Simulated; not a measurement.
# LaAg (Pm-3m): a soft mode frozen in, part 3 of 3

Which phase does LaAg (Pm-3m) fall into along its unstable mode, and how much energy does it gain?

DFT PBEsol, scalar-relativistic, plane waves, PAW; PAW set soft_1.

So far. Step 5 (Energy along the mode, all amplitudes (two of the runs …): The lowest of the steps tried is at 0.22 Å, 2.85 meV/atom below the parent; the bottom of the well need not coincide with a step. Step 7 (The new phase in its own primitive cell): The largest force component left is 0.083 meV/Å and the pressure is -0.002 GPa, within the tolerances set. The cell now holds 25.51 Å³/atom. The relaxed cell has a, b, c = 4.939, 3.759, 5.496 Å (conventional setting).

**8. Modes of the new phase, k-mesh 8×12×8**

A relaxed structure may still be a saddle point, so its zone-centre modes are computed. No field response is asked, since the mesh shows no gap.

input.yaml

```yaml
crystal:
  lattice:
    - [4.9386439725, 0.0, 0.0]
    - [0.0, 3.7592380796, 0.0]
    - [0.0, 0.0, 5.4957417101]
  atoms:
    - { symbol: La, position: [0.25, 0.5, 0.7041132393] }
    - { symbol: La, position: [0.75, 0.5, 0.2958867607] }
    - { symbol: Ag, position: [0.25, 0.0, 0.1722751416] }
    - { symbol: Ag, position: [0.75, 0.0, 0.8277248584] }
kpoints:
  mp_grid: { grid: [8, 12, 8] }
hamiltonian:
  xc: pbesol
  pseudopotentials: { kind: paw, paw: { folder: soft_1 }, xc_functional: pbe }
scf:
  occupations: { method: methfessel_paxton, width: 0.2 }
output:
  eigenvalues: true
phonons:
  method: dfpt
```

The run is started by

```
dft run input.yaml --threads 4 --pin off --max-ram 10240MiB --backend cpu --events-out ev --progress --plain --runs-dir out
```

Numbers of over 12 decimals in the logs are rounded to 6 here.

Log:

```text
zone centre: on kpoints.mp_grid the ground state, and the responses unless they are solved on pairs of k-points, stand on 175 of the mesh's 768 k-points, reduced under 4 symmetry operations, with k and −k counted as one. Each operation leaves every solved displacement unchanged or reverses it
[...]
Crystal: 4 atoms, lattice volume = 102.031 Å³
Basis set: ecut = 420 eV, 1995 PW (Γ), exchange–correlation on 72×54×80 points (8 copies of the dense FFT grid, shifted against one another)
Bands: 36, of which v1, the nominal top of the filled ones, is band 30 counted from 1 (29 counted from 0)
Symmetry: 8 space group operations
k-points: 175 of 768 (irreducible under 4 space group operations, time reversal used)
[...]
SCF iter   1: F=—  HF=-27380.778771 eV  |F-HF|=—  |Δ(HF+E_count)|=         —  Δρ=2.84e-1  dr2=1.51e2  ethr=3.10e-3  ⟨swp⟩=5.8  Hψ=76851  notcnv=0
[...]
SCF iter  14: F=-27368.508146 eV  HF=-27368.508146 eV  |F-HF|=0.00e0  |Δ(HF+E_count)|=  2.55e-11  S|Δr|=    0.00e0  Δρ=4.47e-8  dr2=2.96e-12  ethr=1.00e-12  ⟨swp⟩=13.2  Hψ=44952  notcnv=0
SCF 1 converged in 14 iterations: F = -27368.508146 eV  dr2 = 2.96e-12
[...]
DFPT response loops at Γ: preconditioner auto → Kerker (q_TF=auto, 2.497 Å⁻¹) (partly filled bands, converged f_vac=0.000); β = 1.00, the filter's whole step (`scf.mixing.beta` (0.50) is not read by the response loops under this deck's `scf.mixing.preconditioner`; to damp them name `kerker` or `kerker_dos`, under which they read `scf.mixing.beta`, and type it under 1.00, their step now; both keys bind the ground state too); Broyden in place of MSR1
SCF converged after 14 iterations
[...]
Free energy (F): -27368.508146 eV
[...]
Internal energy: -27368.510005 eV  (E = F + TS)
E sigma→0 (E₀):  -27368.508611 eV
Entropy (-TS):   0.001859 eV (0.465 meV/atom)
Fermi energy:    13.832878 eV
[...]
--- Band table (eV; the first three rows and the last of 175) ---
  k-point 0: bands = [... 26 lower, 9.6154, 11.3224, 13.5751, 13.7742, 14.8733, 14.9258, 15.1512, 15.4904, ... 20 higher]
  k-point 1: bands = [... 26 lower, 9.5974, 11.3112, 13.6536, 13.7005, 14.5008, 15.1578, 15.1754, 15.4957, ... 20 higher]
  k-point 2: bands = [... 26 lower, 9.5515, 11.2409, 13.4363, 13.8845, 14.2389, 15.0203, 15.2237, 15.4588, ... 20 higher]
  k-point 174: bands = [... 26 lower, 11.0714, 11.0714, 13.9775, 13.9775, 14.7026, 14.7026, 15.3679, 15.3679, ... 20 higher]
--- Phonons (Γ-DFPT): 6 representative perturbations + reference, on 175 of 768 k-points (Σ response iterations 19) ---
  k mesh reduced under 4 symmetry operations, with k and −k counted as one. Each operation leaves every solved displacement unchanged or reverses it
  ASR residual: 1.178e-4 → 0.000e0 eV/Å²; symmetrization residual: 9.448e-6 eV/Å²
  ASR residual per site (eV/Å²): 9.55e-5 9.55e-5 1.18e-4 1.18e-4
  Γ frequencies (cm⁻¹): 0.00 0.00 0.00 44.85 55.70 75.96 89.87 102.83 105.15 109.82 112.56 116.75
  non-analytic LO–TO correction: not included (Born effective charges unavailable; polar crystals: no LO–TO splitting at Γ)
```

Run time: 2.3 min. Hardware: 4 threads of Arm Neoverse V2, shared host; peak memory 2.6 GiB; 9 min of CPU time.

This step gave:

| Quantity | Value |
| --- | --- |
| sum-rule residual before enforcement | 1.18e-4 eV/Å² |
| point group | mmm |
| highest optical mode at the zone centre (no LO-TO term) | 116.8 cm⁻¹ |
| lowest optical zone-centre mode | 44.85 cm⁻¹ |

Patterns of degenerate modes are one choice out of their space. Modes at Γ, with each element's share of the kinetic energy:

```
mode  frequency (cm⁻¹)  symmetry  La %  Ag %
   1               0.0  acoustic    56    44
   2               0.0  acoustic    56    44
   3               0.0  acoustic    56    44
   4              44.9       B2g    53    47
   5              55.7       B3g    87    13
   6              76.0        Ag    44    56
   7              89.9       B3g    13    87
   8             102.8        Ag    56    44
   9             105.2       B1u    44    56
  10             109.8       B2u    44    56
  11             112.6       B3u    44    56
  12             116.8       B2g    47    53
```

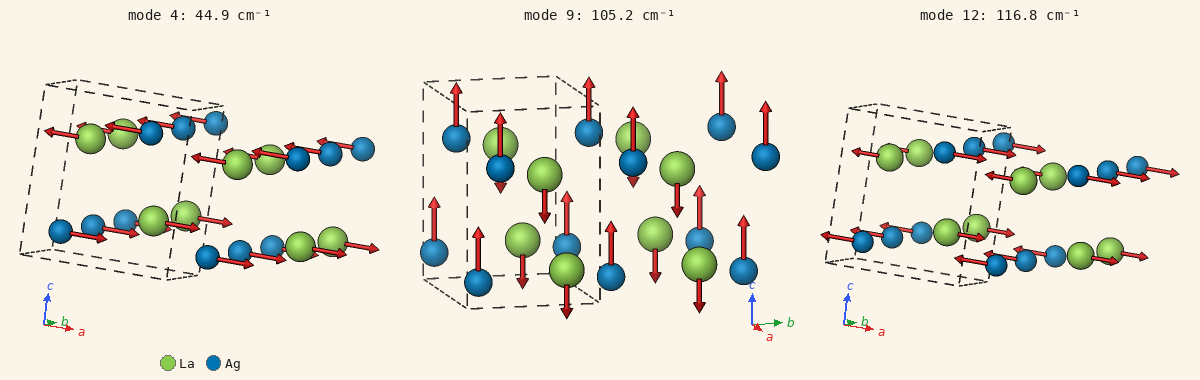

Displacement patterns of modes 4, 9 and 12 at Γ; arrows are exaggerated. 2×2×1 cells are drawn. Some periodic images of atoms are drawn too.

Before it was imposed, the acoustic sum rule was missed by 1.2e-4 eV/Å². Small misses are needed for a sound result but don't prove that mesh and cutoff are converged. The lowest optical mode is real, 44.9 cm⁻¹.

**9. The phases reached**

The phases reached along the modes that were followed are set side by side.

Energies are those of the first relaxation, on the mesh of the frozen mode; space group, volume and gap are those of the last relaxation. Phases, by row:

```
               mode frozen in  space group  energy from parent (meV/atom)  volume (Å³/atom)  gap on mesh (eV)  lowest zone-centre optical mode (cm⁻¹)  largest shift (Å)
                       parent        Pm-3m                              0             26.42                 0                                       –                  –
q = (0, -0.5, -0.5), 23i cm⁻¹         Pmma                         -15.24             25.51                 0                                    44.9              0.427
q = (0, -0.5, -0.5), 23i cm⁻¹         Cmmm                          -7.48             25.84                 0                                    32.2              0.313
q = (0, -0.5, -0.5), 23i cm⁻¹         Pmma                         -15.24             25.51                 0                                    44.9              0.427
```

**10. Summary of results**

```json
{
 "unstable mode of the parent": "q = (0, -0.5, -0.5), 23i cm⁻¹",
 "depth at the lowest point sampled": "2.85 meV/atom",
 "largest atomic shift at that point": "0.22 Å",
 "space group reached (within 0.01 Å)": "Pmma",
 "energy gained over the parent (first relaxation, on the mesh of the frozen mode)": "15.2 meV/atom",
 "volume per atom, phase reached": "25.5 Å³",
 "lowest optical zone-centre mode, phase reached": "44.9 cm⁻¹",
 "highest optical mode at the zone centre (no LO-TO term), phase reached": "117 cm⁻¹"
}
```

In words: Along this mode the structure falls into Pmma, 15.2 meV/atom below the parent. At the parent's cell the well is 2.849 meV/atom deep on the steps tried, with its lowest point at a shift of 0.22 Å. Relaxing atoms and cell changes the gain by +12.39 meV/atom against the lowest step (energies at zero smearing). Most of the total comes from this relaxation. The new phase has no imaginary mode at the zone centre of its cell; other wavevectors were not checked. Of the 3 patterns followed to their end from this parent, this one reaches the lowest energy. Each path keeps the symmetry of its pattern, so a lower phase may lie along a pattern not tried. With no gap, or one that is small against the smearing, the frequencies hang on the k mesh and the smearing, most of all near Kohn anomalies. Spin-orbit coupling is left out, which can matter for the heavy elements here. The PAW files were made for PBE and serve the other functionals too. A phonon run warned that its eigensolver left some bands unconverged in a pass.

[Logs are printed without paths, hosts, clocks, repeated set-up lines and the standing remarks that a program may print on its own settings, such as how far it seeks lower states.]

[Hosts, paths, dates, database ids (printed as entryN), source tags and the programs' standing remarks are cut or masked in the printed files.]
